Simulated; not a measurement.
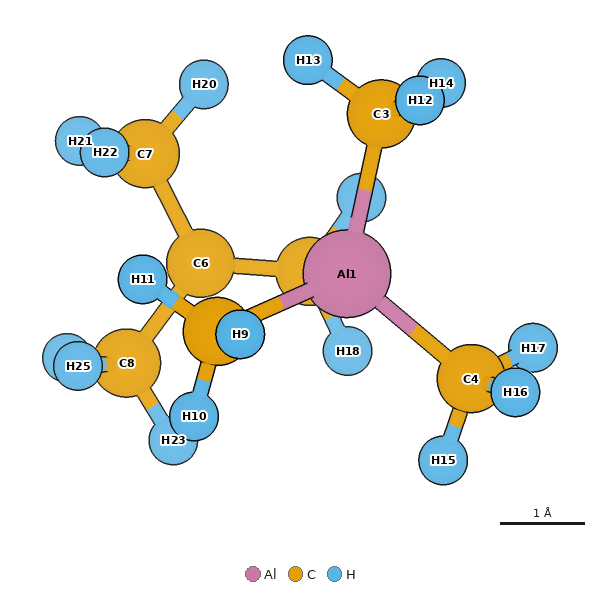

Fig. 1: The structure as given in the input (ball-and-stick view, seen at a tilt; atoms are numbered from 1 in the order of the input). Sticks mark near contacts.

**C7H17Al: single-point calculation**

C7H17Al, computed with RKS PBE0-D4/def2-TZVPP.

The geometry is the reactant side of a reaction. The reaction was set up to form Al1–C5 and C2–C6 and to break Al1–C2 (atoms counted from 1 in the order of the input); sticks are drawn by distance alone. The geometry comes from this level: PBE0-D4/def2-TZVP.

**The input**
```yaml
crystal:
  periodic: [false, false, false]
  atoms:
    - {symbol: Al, position_ang: [-0.136133, -1.154069, -0.429993]}
    - {symbol: C, position_ang: [1.134216, -1.467712, 1.047446]}
    - {symbol: C, position_ang: [0.625515, -0.933926, -2.236370]}
    - {symbol: C, position_ang: [-1.917259, -1.985307, -0.255097]}
    - {symbol: C, position_ang: [-1.193695, 1.118030, -0.250364]}
    - {symbol: C, position_ang: [-0.106885, 1.528825, 0.423221]}
    - {symbol: C, position_ang: [1.111006, 2.039636, -0.272176]}
    - {symbol: C, position_ang: [-0.071914, 1.560172, 1.914807]}
    - {symbol: H, position_ang: [1.520764, -2.489320, 0.940300]}
    - {symbol: H, position_ang: [0.674507, -1.415123, 2.038744]}
    - {symbol: H, position_ang: [2.009585, -0.810787, 1.044660]}
    - {symbol: H, position_ang: [0.936970, -1.916155, -2.613067]}
    - {symbol: H, position_ang: [1.515980, -0.298475, -2.262934]}
    - {symbol: H, position_ang: [-0.089992, -0.537590, -2.964083]}
    - {symbol: H, position_ang: [-2.356838, -1.839110, 0.736751]}
    - {symbol: H, position_ang: [-1.829744, -3.068633, -0.402406]}
    - {symbol: H, position_ang: [-2.635771, -1.622709, -0.996461]}
    - {symbol: H, position_ang: [-2.094846, 0.816612, 0.270544]}
    - {symbol: H, position_ang: [-1.242302, 1.185694, -1.332011]}
    - {symbol: H, position_ang: [1.008755, 2.008932, -1.356018]}
    - {symbol: H, position_ang: [1.302803, 3.072465, 0.035692]}
    - {symbol: H, position_ang: [1.991180, 1.457060, 0.014857]}
    - {symbol: H, position_ang: [-0.955393, 1.097735, 2.354641]}
    - {symbol: H, position_ang: [-0.018584, 2.599904, 2.254379]}
    - {symbol: H, position_ang: [0.818073, 1.053749, 2.294940]}
basis:
  gaussian: {orbitals: def2-TZVPP}
hamiltonian: {xc: pbe0, dispersion: d4}
output: {orbitals: {seedname: orbitals}}
```

Machine: 5 CPU threads and a GPU, shared host.

Launched with:
```bash
dft run in.yaml --threads 5 --pin off --events-out ev --progress --plain --max-ram 66560MiB --backend cuda --devices 0, --max-vram 37GiB
```

**Log**
```
Functional definition: PBE0
  name "PBE0"
  cite "Adamo & Barone, J. Chem. Phys. 110, 6158 (1999) doi:10.1063/1.478522"
  cite "Perdew, Burke & Ernzerhof, Phys. Rev. Lett. 77, 3865 (1996) doi:10.1103/PhysRevLett.77.3865"
  parent pbe
  parameter a = 0.25
  parameter kappa = 0.804
  parameter beta = 0.06672455060314922
  exchange = (1 - a)*pbe_x(kappa = kappa, mu = beta*pi^2/3) + a*exact_x
  correlation = pbe_c(beta = beta)
2563 factors; their error is unknown
mean field evaluation 1: about -14100.4916 eV, gradient 1.0e2 eV
mean field evaluation 2: about -14094.2797 eV, gradient 1.1e2 eV
mean field evaluation 4: about -14124.3659 eV, gradient 5.8e0 eV
mean field evaluation 8: about -14124.4406 eV, gradient 3.7e-1 eV
mean field evaluation 16: about -14124.4280 eV, gradient 5.7e-4 eV
mean field -14124.42796032 eV, -519.0631536606 hartree, gradient 3.2e-5 eV, S^2 0.000000; 0 other end points of the search recorded, 0 dependent functions left out
reference -14124.42800572 eV, -519.0631553289 hartree; 36, 36 occupied and 461, 461 virtual orbitals, 2563 factors
Total energy: -14124.97307145 eV, -519.0831861253 hartree
```

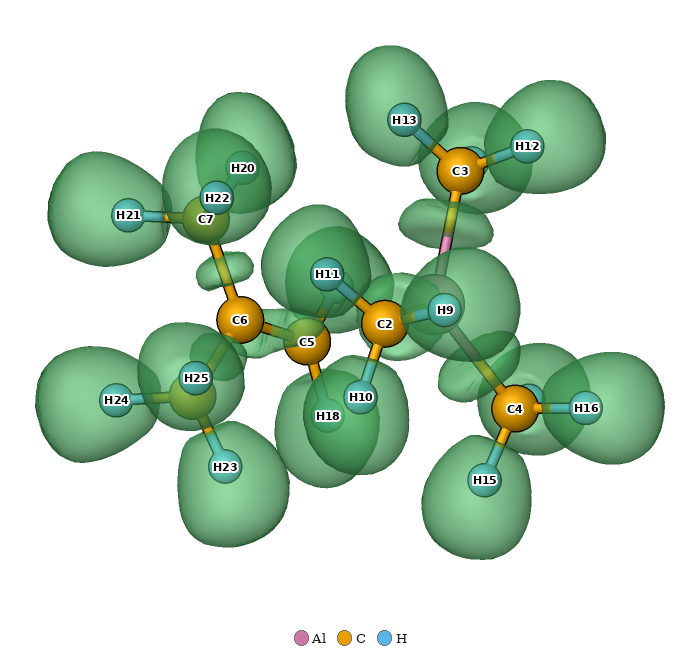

Fig. 2: Isosurface of the ELF at 0.85 (green), seen at a tilt. Core shells and regions of very low density are left out. Values along some short contacts: C5···Al1 (2.51 Å): the ELF peaks at about 0.75 in the valence shell of C, 0.8 Å from its nucleus, and is about 0.55 at the midpoint. C–C (1.34 Å): the ELF peaks at about 0.95 between the atoms (a multiple bond by its length, whose ELF region spreads away from the axis).

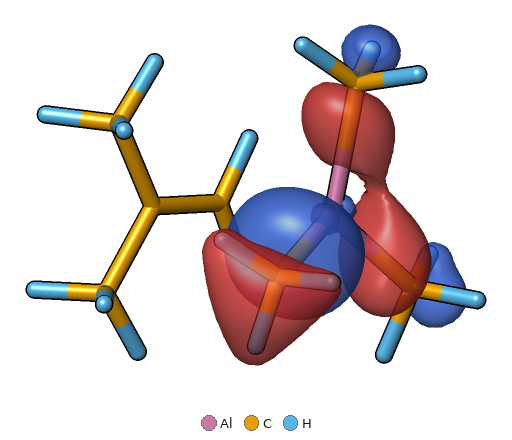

Fig. 3: The HOMO−1 at ±0.15 Å⁻³ᐟ² (blue and red are the two phases), seen at a tilt. It lies mainly on C2 (40 %), Al1 (20 %), C4 (10 %) and C3 (10 %). Its energy is −7.05 eV.

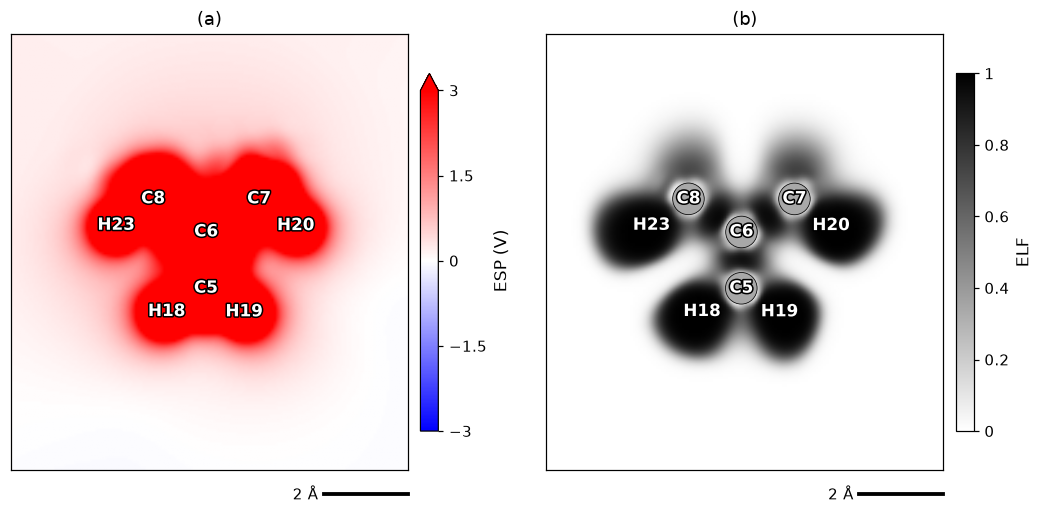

Fig. 4: (a) electrostatic potential; (b) ELF on the plane of atoms C6, C5 and H18. Grey discs, where drawn, cover atomic cores. The section cuts through C and H sites. C–C (1.34 Å): the ELF peaks at about 0.95 between the atoms (a double or triple bond). C–H (1.08 Å): the ELF climbs to about 1 towards the hydrogen, as it does in any bond to H (a covalent bond by its length). C–C (1.49 Å): the ELF peaks at about 0.95 between the atoms, which marks a covalent bond. The potential has no marked negative region in this plane.

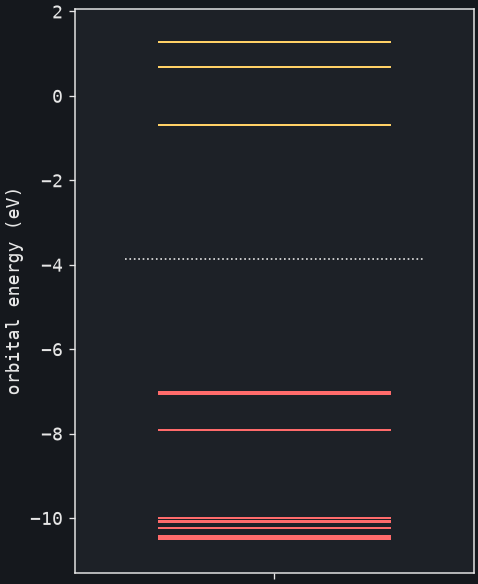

Fig. 5: Orbital energies near the frontier; the dotted line parts filled from empty levels, and levels within 0.02 eV of each other stand side by side. Highest filled −7.02 eV, lowest empty −0.70 eV, 6.32 eV apart.

**Key numbers**

| quantity | value |
| --- | --- |
| outcome | converged |
| total energy | −14124.9731 eV |
| mean-field energy | −14124.4280 eV |
| dispersion energy | −0.5451 eV |
| SCF solution under orbital rotations | stable |
| HOMO | −7.02 eV |
| LUMO | −0.70 eV |
| wall time | 10 s (CPU time 8.8 s) |
| peak memory | 1.1 GiB |

Hardware: one NVIDIA H100 GPU, with 5 threads of AMD EPYC 7R13. The machine and GPU were shared, and the program was a development build.
